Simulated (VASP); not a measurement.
**Geometry relaxation, with input and output: LaRuSi3 (part 1 of 2)**

- system: LaRuSi3 (I4mm, 5 atoms in the cell)
- method: Kohn-Sham DFT of a periodic cell, PBE with D3(BJ), VASP PAW PBE potentials, recommended, no spin polarisation (VASP 6.6.1)

The structure derives from a Materials Project entry.

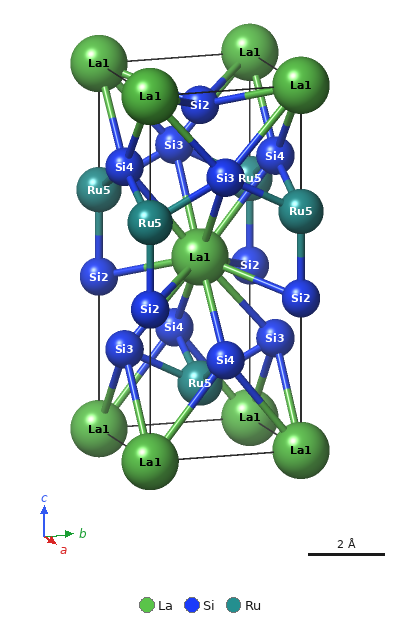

**Figure 1.** The structure as given in the input (ball-and-stick view of the cell 2 times as large as that of the calculation, set on its symmetry axes, seen slightly off an axis; atoms are numbered from 1 in the order of the input).

**Key numbers**

| quantity | value |
| --- | --- |
| outcome | converged |
| space group (tolerance 0.01 Å) | I4mm (107) |
| electrons treated | 37 |
| free energy | −36.2489 eV |
| dispersion energy | −2.3350 eV |
| Fermi energy | 9.821 eV |
| gap on the k-point mesh | none (metallic) |
| pressure | −0.03 GPa |
| final volume | 88.07 Å³ |
| largest force (length of the vector) at the end | 0.005 eV/Å |
| final cell | a = 5.781 Å, b = 5.781 Å, c = 5.781 Å, α = 137.22°, β = 137.22°, γ = 62.10° |
| hardware | 2 threads of Intel Xeon @ 2.90GHz (Ice Lake), 64 GiB of memory available, shared host |
| wall time | 12 min (CPU time 23 min) |
| peak memory | 0.73 GiB |

**INCAR**
```
SYSTEM = LaSi3Ru
PREC = Accurate
ENCUT = 600
EDIFF = 1E-7
ISMEAR = 1
SIGMA = 0.1
LREAL = .False.
LASPH = .True.
NELM = 80
ALGO = Normal
ISIF = 3
LWAVE = .False.
LCHARG = .False.
GGA = PE
IVDW = 12
IBRION = 2
NSW = 90
EDIFFG = -0.005
KPAR = 2
```

**KPOINTS**
```
Automatic mesh
0
Gamma
  12 12 12
  0 0 0
```

**POSCAR**
```
LaSi3Ru                                 
1.0
   -2.1079797909      2.1079797909      4.9512778945
    2.1079797909     -2.1079797909      4.9512778945
    2.1079797909      2.1079797909     -4.9512778945
  La              Si              Ru            
     1     3     1
Direct
     0.9996908133197373    0.9996908133197373    0.0000000000000000
     0.4162666026645998    0.4162666026645998    0.0000000000000000
     0.2618852369492801    0.7618852369492802    0.5000000000000000
     0.7618852369492802    0.2618852369492801    0.5000000000000000
     0.6542731001171074    0.6542731001171074    0.0000000000000000
```

Command:
```bash
cat potpaw_PBE.64/La/POTCAR potpaw_PBE.64/Si/POTCAR potpaw_PBE.64/Ru_pv/POTCAR > POTCAR
mpirun -np 2 vasp_std > vasp.out
```

**OSZICAR**
```
N       E                     dE             d eps       ncg     rms          rms(c)
DAV:   1     0.362200524414E+03    0.36220E+03   -0.17511E+04  7916   0.241E+03
DAV:   2     0.219213008692E+02   -0.34028E+03   -0.33331E+03  8684   0.424E+02
DAV:   3    -0.298384422756E+02   -0.51760E+02   -0.50306E+02 11780   0.181E+02
DAV:   4    -0.343996367610E+02   -0.45612E+01   -0.41834E+01 12716   0.456E+01
DAV:   5    -0.346675035901E+02   -0.26787E+00   -0.25328E+00 10518   0.885E+00    0.152E+01
DAV:   6    -0.344610649420E+02    0.20644E+00   -0.11756E+01  9912   0.223E+01    0.542E+00
DAV:   7    -0.339857320206E+02    0.47533E+00   -0.55711E+00 10464   0.176E+01    0.538E+00
DAV:   8    -0.339198546733E+02    0.65877E-01   -0.58296E-01 11346   0.614E+00    0.883E-01
DAV:   9    -0.339130726527E+02    0.67820E-02   -0.12456E-01 11064   0.227E+00    0.450E-01
DAV:  10    -0.339121306734E+02    0.94198E-03   -0.15977E-02 11448   0.102E+00    0.105E-01
DAV:  11    -0.339120807075E+02    0.49966E-04   -0.93455E-04 11184   0.249E-01    0.499E-02
DAV:  12    -0.339120865494E+02   -0.58420E-05   -0.89031E-05 11236   0.719E-02    0.179E-02
DAV:  13    -0.339120861206E+02    0.42878E-06   -0.11932E-05 11550   0.312E-02    0.625E-03
DAV:  14    -0.339120854782E+02    0.64243E-06   -0.27086E-06 12362   0.133E-02    0.163E-03
DAV:  15    -0.339120854741E+02    0.41032E-08   -0.18064E-07  6432   0.335E-03
   1 F= -.36248912E+02 E0= -.36249268E+02  d E =-.362489E+02
       N       E                     dE             d eps       ncg     rms          rms(c)
DAV:   1    -0.339158135224E+02   -0.37280E-02   -0.16594E-02  9076   0.133E+00    0.250E-01
DAV:   2    -0.339155984529E+02    0.21507E-03   -0.13243E-02 10322   0.923E-01    0.183E-01
DAV:   3    -0.339150863265E+02    0.51213E-03   -0.35058E-03 10276   0.464E-01    0.289E-02
DAV:   4    -0.339150823701E+02    0.39564E-05   -0.24689E-04 11236   0.118E-01    0.136E-02
DAV:   5    -0.339150787233E+02    0.36468E-05   -0.45459E-05 12600   0.487E-02    0.102E-02
DAV:   6    -0.339150769932E+02    0.17301E-05   -0.61308E-06  9808   0.161E-02    0.221E-03
DAV:   7    -0.339150767467E+02    0.24650E-06   -0.57357E-07  9766   0.795E-03    0.167E-03
DAV:   8    -0.339150764215E+02    0.32523E-06   -0.10793E-07  6418   0.360E-03    0.432E-04
DAV:   9    -0.339150764112E+02    0.10246E-07   -0.32954E-08  6124   0.376E-03
   2 F= -.36248901E+02 E0= -.36249255E+02  d E =0.106529E-04
       N       E                     dE             d eps       ncg     rms          rms(c)
DAV:   1    -0.339135664398E+02    0.15100E-02   -0.59152E-03  9060   0.796E-01    0.150E-01
DAV:   2    -0.339134842861E+02    0.82154E-04   -0.47095E-03 10288   0.549E-01    0.109E-01
DAV:   3    -0.339133061583E+02    0.17813E-03   -0.12372E-03 10260   0.279E-01    0.175E-02
DAV:   4    -0.339133062850E+02   -0.12668E-06   -0.93529E-05 11096   0.720E-02    0.848E-03
DAV:   5    -0.339133059189E+02    0.36611E-06   -0.18395E-05 12816   0.308E-02    0.636E-03
DAV:   6    -0.339133069559E+02   -0.10370E-05   -0.23919E-06  9610   0.999E-03    0.138E-03
DAV:   7    -0.339133071837E+02   -0.22781E-06   -0.12763E-07  6254   0.528E-03    0.834E-04
DAV:   8    -0.339133073850E+02   -0.20128E-06   -0.78578E-08  5788   0.422E-03    0.375E-04
DAV:   9    -0.339133074007E+02   -0.15774E-07   -0.34884E-08  5032   0.327E-03
   3 F= -.36248923E+02 E0= -.36249279E+02  d E =-.114426E-04
       N       E                     dE             d eps       ncg     rms          rms(c)
DAV:   1    -0.339134414049E+02   -0.13402E-03   -0.31847E-05  9058   0.588E-02    0.109E-02
DAV:   2    -0.339134412023E+02    0.20256E-06   -0.24877E-05 10380   0.396E-02    0.791E-03
DAV:   3    -0.339134401148E+02    0.10875E-05   -0.66017E-06 10316   0.203E-02    0.135E-03
DAV:   4    -0.339134400404E+02    0.74458E-07   -0.48591E-07  8574   0.554E-03
   4 F= -.36248923E+02 E0= -.36249279E+02  d E =-.115718E-04
       N       E                     dE             d eps       ncg     rms          rms(c)
DAV:   1    -0.339139349782E+02   -0.49486E-03   -0.41363E-04  9066   0.212E-01    0.396E-02
DAV:   2    -0.339139300645E+02    0.49137E-05   -0.33172E-04 10280   0.144E-01    0.290E-02
DAV:   3    -0.339139169055E+02    0.13159E-04   -0.86605E-05 10248   0.743E-02    0.471E-03
DAV:   4    -0.339139165885E+02    0.31702E-06   -0.70868E-06 11816   0.197E-02    0.236E-03
DAV:   5    -0.339139163279E+02    0.26062E-06   -0.13717E-06 10920   0.850E-03    0.172E-03
DAV:   6    -0.339139160268E+02    0.30103E-06   -0.16493E-07  5498   0.304E-03    0.362E-04
DAV:   7    -0.339139159731E+02    0.53726E-07   -0.17152E-08  4588   0.216E-03
   5 F= -.36248921E+02 E0= -.36249276E+02  d E =-.930452E-05
```

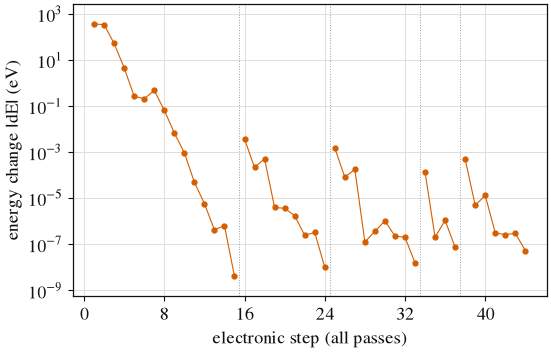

**Figure 2.** Convergence of the self-consistent field: energy change |dE| against the electronic step. Each stretch between dotted lines is the SCF of one geometry step of a relaxation. The 5 ionic steps take 4 to 15 electronic steps each. The density is held fixed in the first few steps, and dE rises again when its update begins.

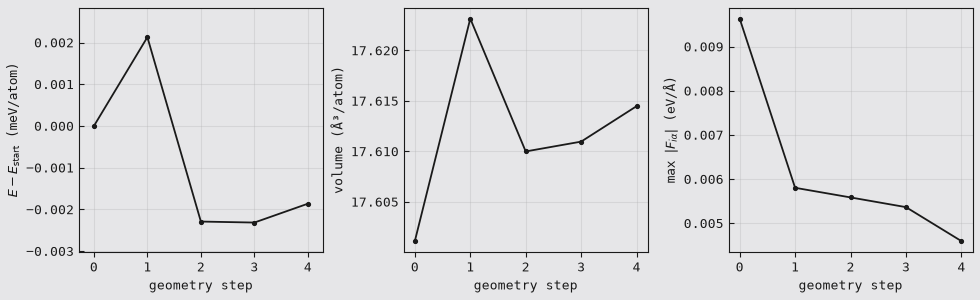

**Figure 3.** Progress of the relaxation, step by step (steps are counted from 0). The atoms keep their places relative to the cell (all moves are under 0.005 Å). Cell: a = b 4.216 → 4.217 Å (0.0 %), c 9.903 → 9.905 Å (0.0 %). Volume +0.1 %. The space group stays I4mm (No. 107). The energy falls by next to nothing (0.0 meV per atom) in 4 geometry steps. The largest force component goes from 0.0096 to 0.0046 eV/Å. (Atoms are counted from 1 in the order of the input.)

**Parts of OUTCAR**
```
SYSTEM = LaSi3Ru
   PREC = Accurate
   ENCUT = 600
   EDIFF = 1E-7
   ISMEAR = 1
   LREAL = .False.
   LASPH = .True.
   NELM = 80
   ISIF = 3
   GGA = PE
   IVDW = 12
   IBRION = 2
   NSW = 90
   EDIFFG = -0.005
 IVDW          = 12
 VDW_S6        =  1.00000000  s6, scaling of the dipole-dipole dispersion
 VDW_S8        =  0.78750002  s8, scaling of the dipole-quadrupole dispersion
 VDW_A1        =  0.42890000  a1, scaling of the critical radii
 VDW_A2        =  4.44070005  a2, offset of the critical radii
 VDW_RADIUS    = 50.20216178  two-body interaction cutoff (in Angstroms)
 VDW_CNRADIUS  = 21.16708996  CN, coordination number cutoff (in Angstroms)

 ion  position               nearest neighbor table
   1  1.000  1.000  0.000-   2 3.09   2 3.09   2 3.09   2 3.09   4 3.16   4 3.16   3 3.16   3 3.16
                             4 3.34   3 3.34   4 3.34   3 3.34   5 3.35   5 3.35   5 3.35   5 3.35
   2  0.416  0.416  0.000-   5 2.36   4 2.60   3 2.60   3 2.60   4 2.60   1 3.09   1 3.09   1 3.09
                             1 3.09
   3  0.262  0.762  0.500-   5 2.36   5 2.36   2 2.60   2 2.60   4 2.98   4 2.98   4 2.98   4 2.98
                             1 3.16   1 3.16   1 3.34   1 3.34
   4  0.762  0.262  0.500-   5 2.36   5 2.36   2 2.60   2 2.60   3 2.98   3 2.98   3 2.98   3 2.98
                             1 3.16   1 3.16   1 3.34   1 3.34
   5  0.654  0.654  0.000-   2 2.36   3 2.36   4 2.36   4 2.36   3 2.36   1 3.35   1 3.35   1 3.35
                             1 3.35   1 3.42

  LATTYP: Found a body centered tetragonal cell.
 ALAT       =     4.2159595818
 C/A-ratio  =     2.3488260731

  Lattice vectors:

 A1 = (  -2.1079797909,   2.1079797909,   4.9512778945)
 A2 = (   2.1079797909,  -2.1079797909,   4.9512778945)
 A3 = (   2.1079797909,   2.1079797909,  -4.9512778945)

Analysis of symmetry for initial positions (statically):
=====================================================================
 Subroutine PRICEL returns:
 Original cell was already a primitive cell.

 Routine SETGRP: Setting up the symmetry group for a
 body centered tetragonal supercell.

 Subroutine GETGRP returns: Found  8 space group operations
 (whereof  8 operations were pure point group operations)
 out of a pool of 16 trial point group operations.

The static configuration has the point symmetry C_4v.

Analysis of symmetry for dynamics (positions and initial velocities):
=====================================================================
 Subroutine PRICEL returns:
 Original cell was already a primitive cell.

 Routine SETGRP: Setting up the symmetry group for a
 body centered tetragonal supercell.

 Subroutine GETGRP returns: Found  8 space group operations
 (whereof  8 operations were pure point group operations)
 out of a pool of 16 trial point group operations.

The dynamic configuration has the point symmetry C_4v.

 Subroutine INISYM returns: Found  8 space group operations
 (whereof  8 operations are pure point group operations),
 and found     1 'primitive' translations

----------------------------------------------------------------------------------------

                                     Primitive cell

  volume of cell :      88.0056

  direct lattice vectors                    reciprocal lattice vectors
    -2.107979791  2.107979791  4.951277895     0.000000000  0.237193925  0.100984031
     2.107979791 -2.107979791  4.951277895     0.237193925  0.000000000  0.100984031
     2.107979791  2.107979791 -4.951277895     0.237193925  0.237193925  0.000000000

  length of vectors
     5.779473193  5.779473193  5.779473193     0.257795912  0.257795912  0.335442865

  position of ions in fractional coordinates (direct lattice)
     0.999690813  0.999690813  0.000000000
     0.416266603  0.416266603  0.000000000
     0.261885237  0.761885237  0.500000000
     0.761885237  0.261885237  0.500000000
     0.654273100  0.654273100  0.000000000

  ion indices of the primitive-cell ions
   primitive index   ion index
                 1           1
                 2           2
                 3           3
                 4           4
                 5           5

----------------------------------------------------------------------------------------

 KPOINTS: Automatic mesh

Automatic generation of k-mesh.
 Grid dimensions read from file:
 generate k-points for:   12   12   12

 Generating k-lattice:

  Cartesian coordinates                     Fractional coordinates (reciprocal lattice)
     0.000000000  0.019766160  0.008415336     0.083333333 -0.000000000  0.000000000
     0.019766160  0.000000000  0.008415336    -0.000000000  0.083333333  0.000000000
     0.019766160  0.019766160  0.000000000     0.000000000  0.000000000  0.083333333

  Length of vectors
     0.021482993  0.021482993  0.027953572

  Shift w.r.t. Gamma in fractional coordinates (k-lattice)
     0.000000000  0.000000000  0.000000000

 Subroutine IBZKPT returns following result:
 ===========================================

 Found    163 irreducible k-points:

 Following reciprocal coordinates:
            Coordinates               Weight
  0.000000  0.000000  0.000000      1.000000
  0.083333  0.000000 -0.000000      8.000000
  0.166667  0.000000 -0.000000      8.000000
  0.250000  0.000000 -0.000000      8.000000
  0.333333 -0.000000  0.000000      8.000000
  0.416667  0.000000 -0.000000      8.000000
  0.500000  0.000000 -0.000000      4.000000
  0.083333  0.083333 -0.000000      8.000000
  0.166667  0.083333 -0.000000     16.000000
  0.250000  0.083333  0.000000     16.000000
  0.333333  0.083333  0.000000     16.000000
  0.416667  0.083333 -0.000000     16.000000
  0.500000  0.083333  0.000000     16.000000
 -0.416667  0.083333  0.000000     16.000000
 -0.333333  0.083333 -0.000000     16.000000
 -0.250000  0.083333  0.000000     16.000000
 -0.166667  0.083333  0.000000     16.000000
 -0.083333  0.083333  0.000000      4.000000
  0.166667  0.166667 -0.000000      8.000000
  0.250000  0.166667 -0.000000     16.000000
  0.333333  0.166667  0.000000     16.000000
  0.416667  0.166667  0.000000     16.000000
  0.500000  0.166667 -0.000000     16.000000
 -0.416667  0.166667 -0.000000     16.000000
 [... further k-points ...]
   k-points           NKPTS =    163   k-points in BZ     NKDIM =    163   number of bands    NBANDS=     22
   number of dos      NEDOS =    301   number of ions     NIONS =      5
   total plane-waves  NPLWV = 110592
   dimension x,y,z NGX =    48 NGY =   48 NGZ =   48
   dimension x,y,z NGXF=    96 NGYF=   96 NGZF=   96
   ions per type =               1   3   1
   NGX,Y,Z   is equivalent  to a cutoff of  13.81, 13.81, 13.81 a.u.
   NGXF,Y,Z  is equivalent  to a cutoff of  27.61, 27.61, 27.61 a.u.
 SYSTEM =  LaSi3Ru
   PREC   = accura    normal or accurate (medium, high low for compatibility)
   ISTART =      0    job   : 0-new  1-cont  2-samecut
   ICHARG =      2    charge: 1-file 2-atom 10-const
   ISPIN  =      1    spin polarized calculation?
   LNONCOLLINEAR =      F non collinear calculations
   LSORBIT =      F    spin-orbit coupling
   LASPH  =      T    aspherical Exc in radial PAW
   ENCUT  =  600.0 eV  44.10 Ry    6.64 a.u.  11.54 11.54 11.54*2*pi/ulx,y,z
   NELM   =     80;   NELMIN=  2; NELMDL= -5     # of ELM steps
   EDIFF  = 0.1E-06   stopping-criterion for ELM
   LREAL  =      F    real-space projection
   EDIFFG = -.5E-02   stopping-criterion for IOM
   NSW    =     90    number of steps for IOM
   IBRION =      2    ionic relax: 0-MD 1-quasi-New 2-CG
   NFREE  =      1    steps in history (QN), initial steepest desc. (CG)
   ISIF   =      3    stress and relaxation
   ISYM   =      2    0-nonsym 1-usesym 2-fastsym
   POTIM  = 0.5000    time-step for ionic-motion
   TEBEG  =    0.0;   TEEND  =   0.0 temperature during run
   PSTRESS=    0.0 pullay stress
   NELECT =      37.0000    total number of electrons
   NUPDOWN=      -1.0000    fix difference up-down
   EMIN   =  10.00;   EMAX   =-10.00  energy-range for DOS
   EFERMI =   0.00;   METHOD = LEGACY
   ISMEAR =     1;   SIGMA  =   0.10  broadening in eV -4-tet -1-fermi 0-gaus
   EFERMI_NEDOS =   21; number of points for ismear=-14 and -15
   IALGO  =     38    algorithm
   IMIX   =      4    mixing-type and parameters
     AMIX     =   0.40;   BMIX     =  1.00
     AMIX_MAG =   1.60;   BMIX_MAG =  1.00
  volume/ion in A,a.u.               =      17.60       118.78
  Fermi-wavevector in a.u.,A,eV,Ry     =   1.226418  2.317595 20.464553  1.504102
  Thomas-Fermi vector in A             =   2.361420
   LORBIT       =      0    0 simple, 1 ext, 2 COOP (PROOUT), +10 PAW based schemes
   GGA     = PE    functional components
   LHFCALC =     F    Hartree Fock is set to
   AEXX    =    0.0000 exact exchange contribution
   IVDW    =    12    specifies the selected vdW correction
   LEPSILON=     F    determine dielectric tensor
   LRPA    =     F    only Hartree local field effects (RPA)
 conjugate gradient relaxation of ions
 non-spin polarized calculation
 Methfessel and Paxton  Order N= 1 SIGMA  =   0.10
  energy-cutoff  :      600.00
  volume of cell :       88.01
 maximum number of plane-waves:      2991
 NGX is ok and might be reduce to    48
   NGX = 23   NGY = 23   NGZ = 23

--------------------------------------- Ionic step        1  -------------------------------------------

 number of electron      37.0000000 magnetization

 Free energy of the ion-electron system (eV)
  ---------------------------------------------------
  ext. energy  EPLUGINS =         0.00000000
  ---------------------------------------------------
  free energy    TOTEN  =       -33.91208547 eV

  energy without entropy =      -33.91315499  energy(sigma->0) =      -33.91244198

------------------------ aborting loop because EDIFF is reached ----------------------------------------

 Edisp (eV)   -2.33683

 E8    (eV) :    -1.0832

  FORCE on cell =-STRESS in cart. coord.  units (eV):
  Direction    XX          YY          ZZ          XY          YZ          ZX
  --------------------------------------------------------------------------------------
  -------------------------------------------------------------------------------------
  Total       0.04343     0.04343     0.04287     0.00000     0.00000     0.00000
  in kB       0.79066     0.79066     0.78052     0.00000     0.00000     0.00000
  external pressure =        0.79 kB  Pullay stress =        0.00 kB

 VOLUME and BASIS-vectors are now :
```
